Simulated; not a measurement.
# Levels of theory for the phonons of WC (Qusongite, P-6m2), part 3 of 3

Aim: how much do the phonons of WC (Qusongite, P-6m2) hang on the functional and the potentials, and what does each cost?

DFT PBEsol, scalar-relativistic, plane waves, PAW; PAW set soft_1 (the session's first sound run).

So far, highest optical mode at the zone centre (no LO-TO term) (cm⁻¹): step 4 (phonons at this level, cutoff 420 eV, spin none, PBEsol, PAW; PAW set soft_1) 616; step 6 (LDA, PAW; PAW set soft_1, cell volume -1.5 %) 627; step 8 (PBE, PAW; PAW set soft_1, cell volume +2.3 %) 598.

**10. Phonons at this level, cutoff 420 eV, spin none (run 4)**

Level of this step: DFT PBE+D3(BJ), scalar-relativistic, plane waves, PAW; PAW set soft_1.

Phonons at this level's own cell.

File input.yaml:

```yaml
crystal:
  lattice:
    - [2.9020624767, 0.0, 0.0]
    - [-1.4510312383, 2.5132598282, 0.0]
    - [0.0, 0.0, 2.8330242436]
  atoms:
    - { symbol: W, position: [0.0, 0.0, 0.0] }
    - { symbol: C, position: [0.6666666667, 0.3333333333, 0.5] }
kpoints:
  mp_grid: { grid: [18, 18, 16] }
hamiltonian:
  xc: pbe
  dispersion: d3bj
  pseudopotentials: { kind: paw, paw: { folder: soft_1 } }
scf:
  occupations: { method: methfessel_paxton, width: 0.2 }
output:
  eigenvalues: true
phonons:
  method: dfpt
```

Launch:

```sh
$ dft run input.yaml --threads 4 --pin off --max-ram 16384MiB --backend cpu --events-out ev --progress --plain --runs-dir out
```

Numbers of over 12 decimals in the logs are rounded to 6 here.

The log of the run:

```text
[...]
Crystal: 2 atoms, lattice volume = 20.663 Å³
Basis set: ecut = 420 eV, 405 PW (Γ), exchange–correlation on 40×40×40 points (8 copies of the dense FFT grid, shifted against one another)
Bands: 13, of which v1, the nominal top of the filled ones, is band 9 counted from 1 (8 counted from 0)
Symmetry: 12 space group operations
k-points: 819 of 5184 (irreducible under 4 space group operations, time reversal used)
[...]
ASR residual: 2.728e-5 → 0.000e0 eV/Å²; symmetrization residual: 4.578e-7 eV/Å²
  pairwise dispersion correction: d3bj (s6 = 1.0, s8 = 0.7875, a1 = 0.4289, a2_bohr = 4.4407), with the weights of each atom's references fixed at the reference crystal's, and the forces and stress that the weights' published response gives there kept as a pressure on the atom's counted neighbours (hamiltonian.dispersion)
  ASR residual per site (eV/Å²): 1.96e-5 2.73e-5
  Γ frequencies (cm⁻¹): 0.00 0.00 0.00 591.37 615.44 615.44
[...]
[key lines of the parts left out:]
SCF converged after 9 iterations
Free energy (F): -10638.076264 eV
Fermi energy:    20.546085 eV
```

Elapsed: 23 s, on 4 threads of Arm Neoverse V2, shared host; peak memory 0.88 GiB; 83 s of CPU time.

Patterns of degenerate modes are one choice out of their space. The modes at Γ (shares of kinetic energy by element, %):

| mode | frequency (cm⁻¹) | symmetry | W % | C % |
| --- | --- | --- | --- | --- |
| 1 | 0.0 | acoustic | 94 | 6 |
| 2 | 0.0 | acoustic | 94 | 6 |
| 3 | 0.0 | acoustic | 94 | 6 |
| 4 | 591.4 | A2'' | 6 | 94 |
| 5 | 615.4 | E' | 6 | 94 |
| 6 | 615.4 | E' | 6 | 94 |

The highest optical mode at the zone centre (no LO-TO term) is 615.4 cm⁻¹, -0.8 cm⁻¹ against the base run, at a volume +0.4 % from the base. Acoustic zeros apart, the lowest mode solved is real, 591 cm⁻¹.

**11. Relaxation at the next level, cutoff 500 eV, spin none**

The meta-GGA r2SCAN uses the kinetic energy density and often gives cells nearer experiment than a GGA. The cell is relaxed at this level first, starting from the base cell; the level goes from PBEsol, PAW; PAW set soft_1 to r2SCAN, PAW; PAW set soft_1, with a cutoff of 500 eV.

This step: DFT r2SCAN, scalar-relativistic, plane waves, PAW; PAW set soft_1.

File input.yaml:

```yaml
crystal:
  lattice:
    - [2.8985956679, 0.0, 0.0]
    - [-1.4492978339, 2.5102574837, 0.0]
    - [0.0, 0.0, 2.8280965508]
  atoms:
    - { symbol: W, position: [0.0, 0.0, 0.0] }
    - { symbol: C, position: [0.6666666667, 0.3333333333, 0.5] }
kpoints:
  mp_grid: { grid: [18, 18, 16] }
hamiltonian:
  xc: r2scan
  pseudopotentials: { kind: paw, paw: { folder: soft_1 } }
scf:
  occupations: { method: methfessel_paxton, width: 0.2 }
output:
  forces: true
  stress: true
  eigenvalues: true
relax:
  adjacent_minimum: "off"
  f_tol: 0.001
  max_steps: 60
  cell: { stress_tol: 0.01 }
```

The log of the run:

```text
[...]
Crystal: 2 atoms, lattice volume = 20.578 Å³
Basis set: ecut = 500 eV, 527 PW (Γ), exchange–correlation on 96×96×96 points (64 copies of the dense FFT grid, shifted against one another)
Bands: 13, of which v1, the nominal top of the filled ones, is band 9 counted from 1 (8 counted from 0)
Symmetry: 12 space group operations
[...]
k-points: 333 of 5184 (time reversal used)
[...]
k-point 332: bands = [... 5 lower, 12.8332, 14.6122, 18.5168, 19.5120, 24.7835, 26.8463, 28.1210, 29.9648]
--- Relaxed structure (4 steps of the walk, 4 accepted, 1 SCFs on fresh bases) ---
[...]
cell:  # Å, volume = 20.8398 Å³
    - [2.912471, -2.900562791742238e-11, 0]
    - [-1.456236, 2.522274, 0]
    - [0, 0, 2.836866]
  atoms:
    - { symbol: W, position: [-3.700743415524894e-17, 0, 0.0] }
    - { symbol: C, position: [0.666667, 0.333333, 0.500000] }
[key lines of the parts left out:]
SCF converged after 6 iterations
Free energy (F): -10650.278372 eV
Fermi energy:    20.230148 eV
P = ⅓ Tr σ = -0.0049 GPa (-0.049 kbar)
```

Run time: 23 s. Hardware: 4 threads; peak memory 0.52 GiB.

Step by step:

| step | energy less that of the first step (eV) | largest force component (eV/Å) | pressure (GPa) | volume (Å³) |
| --- | --- | --- | --- | --- |
| 1 | 0.0000 | 0.0000 | 5.18 | 20.58 |
| 2 | -0.0009 | 0.0000 | -2.89 | 21.01 |
| 3 | -0.0041 | 0.0000 | -0.20 | 20.85 |
| 4 | -0.0041 | 0.0000 | 0.00 | 20.84 |
| 5* | -0.0042 | 0.0000 | 0.00 | 20.84 |

Relaxation steps marked * repeat the geometry before them on a plane-wave basis chosen anew for their cell, so energy and pressure can jump there.

The run keeps the 12 symmetry operations that it works with, so distortions that break them were not tested.

| conventional cell, symmetrised | before | after | change |
| --- | --- | --- | --- |
| a (Å) | 2.899 | 2.912 | +0.5 % |
| b (Å) | 2.899 | 2.912 | +0.5 % |
| c (Å) | 2.828 | 2.837 | +0.3 % |
| volume (Å³/atom) | 10.29 | 10.42 | +1.3 % |

The relaxed structure:

```cif
data_structure
_symmetry_space_group_name_H-M 'P 1'
_symmetry_Int_Tables_number 1
_cell_length_a 2.9125
_cell_length_b 2.9125
_cell_length_c 2.8369
_cell_angle_alpha 90.000
_cell_angle_beta 90.000
_cell_angle_gamma 120.000
_cell_volume 20.84
loop_
_atom_site_label
_atom_site_type_symbol
_atom_site_fract_x
_atom_site_fract_y
_atom_site_fract_z
_atom_site_occupancy
W1 W 0.00000 0.00000 0.00000 1
C2 C 0.66667 0.33333 0.50000 1
```

The volume is 10.42 Å³/atom, +1.3 % against the base level.

The cell grew by 1.3 % in volume.

**12. Phonons at this level, cutoff 500 eV, spin none**

Phonons at this level's own cell.

input.yaml, the sections that differ from step 11:

```yaml
crystal:
  lattice:
    - [2.9124714041, 0.0, 0.0]
    - [-1.456235702, 2.5222742237, 0.0]
    - [0.0, 0.0, 2.8368656262]
  atoms:
    - { symbol: W, position: [0.0, 0.0, 0.0] }
    - { symbol: C, position: [0.6666666667, 0.3333333333, 0.5] }
output:
  eigenvalues: true
phonons:
  method: dfpt
# kpoints, hamiltonian, scf: as in step 11
# relax: removed
```

The log of the run:

```text
[...]
Crystal: 2 atoms, lattice volume = 20.840 Å³
Basis set: ecut = 500 eV, 539 PW (Γ), exchange–correlation on 120×120×120 points (125 copies of the dense FFT grid, shifted against one another)
Bands: 13, of which v1, the nominal top of the filled ones, is band 9 counted from 1 (8 counted from 0)
Symmetry: 12 space group operations
k-points: 1379 of 5184 (irreducible under 2 space group operations, time reversal used)
[...]
k-point 2: bands = [... 5 lower, 15.5203, 16.9286, 16.9286, 20.3594, 22.5169, 22.5169, 26.7090, 26.7090]
  k-point 1378: bands = [... 5 lower, 13.4668, 16.1374, 16.8262, 19.5928, 21.6552, 23.2951, 25.2167, 28.8299]
[...]
ASR residual: 1.002e-3 → 0.000e0 eV/Å²; symmetrization residual: 1.728e-6 eV/Å²
  ASR residual per site (eV/Å²): 6.99e-5 1.00e-3
  Γ frequencies (cm⁻¹): 0.00 0.00 0.00 569.27 614.52 614.52
[...]
[key lines of the parts left out:]
SCF converged after 9 iterations
Free energy (F): -10650.278380 eV
Fermi energy:    20.230150 eV
```

The job ended after 2.4 min (4 threads; peak memory 1.7 GiB).

Patterns of degenerate modes are one choice out of their space. The modes at Γ (shares of kinetic energy by element, %):

| mode | frequency (cm⁻¹) | symmetry | W % | C % |
| --- | --- | --- | --- | --- |
| 1 | 0.0 | acoustic | 94 | 6 |
| 2 | 0.0 | acoustic | 94 | 6 |
| 3 | 0.0 | acoustic | 94 | 6 |
| 4 | 569.3 | A2'' | 6 | 94 |
| 5 | 614.5 | E' | 6 | 94 |
| 6 | 614.5 | E' | 6 | 94 |

The highest optical mode at the zone centre (no LO-TO term) is 614.5 cm⁻¹, -1.8 cm⁻¹ against the base run, at a volume +1.3 % from the base. Acoustic zeros apart, the lowest mode solved is real, 569 cm⁻¹.

**13. Relaxation at the next level, cutoff 420 eV, spin spin-orbit**

PBE is the common GGA; it tends to give cells a little large. Spin-orbit coupling is switched on, since it can soften modes where heavy elements set the states near the gap or the Fermi level. The cell is relaxed at this level first, starting from the base cell; the level goes from PBEsol, PAW; PAW set soft_1 to PBE+SOC, PAW; PAW set soft_1. More than one thing changes, so a shift can't be laid on one alone.

This step: DFT PBE, spin-orbit coupling, plane waves, PAW; PAW set soft_1.

File input.yaml:

```yaml
crystal:
  lattice:
    - [2.8985956679, 0.0, 0.0]
    - [-1.4492978339, 2.5102574837, 0.0]
    - [0.0, 0.0, 2.8280965508]
  atoms:
    - { symbol: W, position: [0.0, 0.0, 0.0] }
    - { symbol: C, position: [0.6666666667, 0.3333333333, 0.5] }
kpoints:
  mp_grid: { grid: [18, 18, 16] }
hamiltonian:
  xc: pbe
  pseudopotentials: { kind: paw_fr, paw: { folder: soft_1 } }
scf:
  occupations: { method: methfessel_paxton, width: 0.2 }
output:
  forces: true
  stress: true
  eigenvalues: true
magnetization:
  noncollinear: true
  spin_orbit: true
relax:
  adjacent_minimum: "off"
  f_tol: 0.001
  max_steps: 60
  cell: { stress_tol: 0.01 }
```

The log of the run:

```text
[...]
non-collinear run that drives no moment, with spin-orbit: no starting moment large enough to seed its density (crystal.atoms[].spin), no starting occupations that ask for one, no magnetisation constraint and no magnetic field, so the semilocal B_xc is pinned to zero
Crystal: 2 atoms, lattice volume = 20.578 Å³
[...]
--- Relaxed structure (6 steps of the walk, 6 accepted, 2 SCFs on fresh bases) ---
[...]
cell:  # Å, volume = 21.0401 Å³
    - [2.921267, -2.9093221383791475e-11, 0]
    - [-1.460633, 2.529891, 0]
    - [0, 0.0, 2.846914]
  atoms:
    - { symbol: W, position: [-3.700743415524894e-17, 0, 0] }
    - { symbol: C, position: [0.666667, 0.333333, 0.500000] }
[key lines of the parts left out:]
SCF converged after 6 iterations
Magnetization: |M| = 0.0000 μB,  M = (+0.0000, +0.0000, +0.0000) μB
Free energy (F): -10661.796153 eV
Fermi energy:    20.135004 eV
P = ⅓ Tr σ = 0.0009 GPa (0.009 kbar)
```

It took 70 s on 4 threads; peak memory 0.69 GiB; 4.5 min of CPU time.

The volume is 10.52 Å³/atom, +2.2 % against the base level.

**14. Phonons at this level, cutoff 420 eV, spin spin-orbit**

Phonons at this level's own cell.

input.yaml, the sections that differ from step 13:

```yaml
crystal:
  lattice:
    - [2.9212668804, 0.0, 0.0]
    - [-1.4606334402, 2.5298913297, 0.0]
    - [0.0, 0.0, 2.8469144742]
  atoms:
    - { symbol: W, position: [0.0, 0.0, 0.0] }
    - { symbol: C, position: [0.6666666667, 0.3333333333, 0.5] }
output:
  eigenvalues: true
phonons:
  method: dfpt
# kpoints, hamiltonian, scf, magnetization: as in step 13
# relax: removed
```

The log of the run:

```text
[...]
Crystal: 2 atoms, lattice volume = 21.040 Å³
Basis set: ecut = 420 eV, 405 PW (Γ), exchange–correlation on 40×40×40 points (8 copies of the dense FFT grid, shifted against one another)
Bands: 26, of which v1, the nominal top of the filled ones, is band 18 counted from 1 (17 counted from 0)
Symmetry: 12 space group operations + 12 with time reversal
[...]
k-point 2: bands = [... 14 lower, 17.1507, 17.1507, 20.2019, 20.2019, 22.1631, 22.1673, 22.1673, 22.6159, ... 4 higher]
  k-point 818: bands = [... 14 lower, 17.9270, 18.1271, 18.8568, 19.0339, 24.9269, 25.0242, 25.2407, 25.6677, ... 4 higher]
[...]
ASR residual: 9.222e-5 → 0.000e0 eV/Å²; symmetrization residual: 1.662e-6 eV/Å²
  ASR residual per site (eV/Å²): 8.98e-5 9.22e-5
  Γ frequencies (cm⁻¹): 0.00 0.00 0.00 567.55 600.06 600.06
[...]
[key lines of the parts left out:]
SCF converged after 9 iterations
Magnetization: |M| = 0.0000 μB,  M = (+0.0000, +0.0000, +0.0000) μB
Free energy (F): -10661.796153 eV
Fermi energy:    20.135005 eV
```

It took 1.8 min on 4 threads; peak memory 2.6 GiB; 6.6 min of CPU time.

Patterns of degenerate modes are one choice out of their space. Modes at Γ, with each element's share of the kinetic energy:

| mode | frequency (cm⁻¹) | symmetry | W % | C % |
| --- | --- | --- | --- | --- |
| 1 | 0.0 | acoustic | 94 | 6 |
| 2 | 0.0 | acoustic | 94 | 6 |
| 3 | 0.0 | acoustic | 94 | 6 |
| 4 | 567.5 | A2'' | 6 | 94 |
| 5 | 600.1 | E' | 6 | 94 |
| 6 | 600.1 | E' | 6 | 94 |

The highest optical mode at the zone centre (no LO-TO term) is 600.1 cm⁻¹, -16.2 cm⁻¹ against the base run, at a volume +2.2 % from the base. Acoustic zeros apart, the lowest mode solved is real, 568 cm⁻¹.

**15. Side by side**

Times are for 4 threads of Arm Neoverse V2, shared host. Results by setting:

| no. | level | highest optical mode at the zone centre (no LO-TO term) (cm⁻¹) | volume per atom (Å³) | lowest optical zone-centre mode (cm⁻¹) | time | memory (GiB) |
| --- | --- | --- | --- | --- | --- | --- |
| 1 | PBEsol, PAW; PAW set soft_1 | 616.3 | 10.29 | 592.2 | 23 s | 0.88 |
| 2 | LDA, PAW; PAW set soft_1 | 626.6 | 10.13 | 601.3 | 21 s | 0.86 |
| 3 | PBE, PAW; PAW set soft_1 | 597.6 | 10.53 | 567.2 | 25 s | 0.89 |
| 4 | PBE+D3(BJ), PAW; PAW set soft_1 | 615.4 | 10.33 | 591.4 | 23 s | 0.88 |
| 5 | r2SCAN, PAW; PAW set soft_1 | 614.5 | 10.42 | 569.3 | 2.4 min | 1.7 |
| 6 | PBE+SOC, PAW; PAW set soft_1 | 600.1 | 10.52 | 567.5 | 1.8 min | 2.6 |

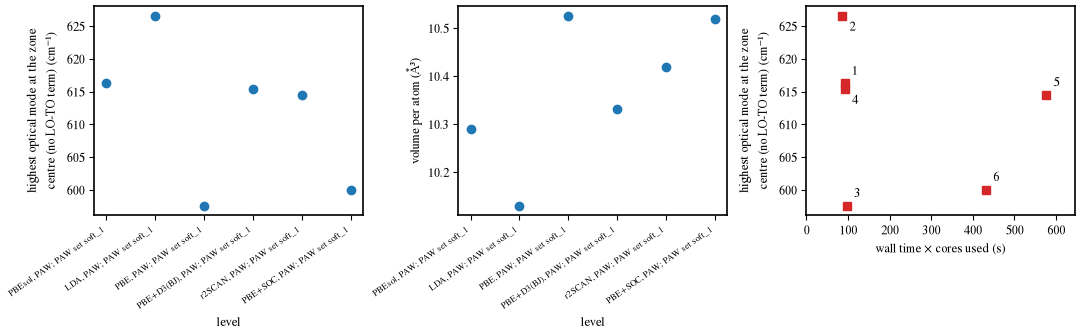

The series as plots; the last panel sets the first result against cost, with the runs numbered as in the table.

**16. The ladder**

All rungs together, with their cost.

Cost is the CPU time of the rung's last relaxation and its phonon run. Ladder, by row:

| level | volume (Å³/atom) | gap on mesh (eV) | highest optical mode at Γ (cm⁻¹) | lowest solved mode, acoustic zeros apart (cm⁻¹) | highest frequency (cm⁻¹) | zero-point energy (eV/cell) | mean ε∞ | core-minutes |
| --- | --- | --- | --- | --- | --- | --- | --- | --- |
| PBEsol, PAW; PAW set soft_1 | 10.29 | 0 | 616.3 | 592.2 | – | – | – | 1.9 |
| LDA, PAW; PAW set soft_1 | 10.13 | 0 | 626.6 | 601.3 | – | – | – | 2.4 |
| PBE, PAW; PAW set soft_1 | 10.53 | 0 | 597.6 | 567.2 | – | – | – | 2.6 |
| PBE+D3(BJ), PAW; PAW set soft_1 | 10.33 | 0 | 615.4 | 591.4 | – | – | – | 2.2 |
| r2SCAN, PAW; PAW set soft_1 | 10.42 | 0 | 614.5 | 569.3 | – | – | – | 10.8 |
| PBE+SOC, PAW; PAW set soft_1 | 10.52 | 0 | 600.1 | 567.5 | – | – | – | 11.1 |

**17. What came out**

- highest optical mode at the zone centre (no LO-TO term), PBEsol, PAW; PAW set soft_1: 616 cm⁻¹
- highest optical mode at the zone centre (no LO-TO term), LDA, PAW; PAW set soft_1: 627 cm⁻¹
- highest optical mode at the zone centre (no LO-TO term), PBE, PAW; PAW set soft_1: 598 cm⁻¹
- highest optical mode at the zone centre (no LO-TO term), PBE+D3(BJ), PAW; PAW set soft_1: 615 cm⁻¹
- highest optical mode at the zone centre (no LO-TO term), r2SCAN, PAW; PAW set soft_1: 615 cm⁻¹
- highest optical mode at the zone centre (no LO-TO term), PBE+SOC, PAW; PAW set soft_1: 600 cm⁻¹

**Reading.** By the CPU time of the phonon run, the cheapest rung within 2 % of the dearest one (r2SCAN, PAW; PAW set soft_1, 615 cm⁻¹) in this frequency is LDA, PAW; PAW set soft_1 (627 cm⁻¹). Cost alone does not say which rung is right; that takes a measurement or a higher method. Across the rungs the highest optical mode at the zone centre (no LO-TO term) spans 598 cm⁻¹ (PBE, PAW; PAW set soft_1) to 627 cm⁻¹ (LDA, PAW; PAW set soft_1), a spread of 4.7 % of the base value, while the cell spans 10.13 (LDA, PAW; PAW set soft_1) to 10.53 Å³/atom (PBE, PAW; PAW set soft_1). Rung by rung, a larger cell goes with a softer mode, which suggests that volume drives much of the spread. The phonon runs cost from 79 s (LDA, PAW; PAW set soft_1) to 9.3 min (r2SCAN, PAW; PAW set soft_1) of CPU time. The lowest optical mode at Γ spans 567 cm⁻¹ (PBE, PAW; PAW set soft_1) to 601 cm⁻¹ (LDA, PAW; PAW set soft_1). With no gap, or one that is small against the smearing, the frequencies hang on the k mesh and the smearing, most of all near Kohn anomalies. The PAW files were made for PBE and serve the other functionals too. In the phonons the program treats the change of the C6 weights of the dispersion term with coordination only in part. These are harmonic frequencies at zero temperature: anharmonic shifts, linewidths and thermal expansion are left out.

[Logs are printed without paths, hosts, clocks, repeated set-up lines and the standing remarks that a program may print on its own settings, such as how far it seeks lower states.]

[Hosts, paths, dates, database ids (printed as entryN), source tags and the programs' standing remarks are cut or masked in the printed files.]
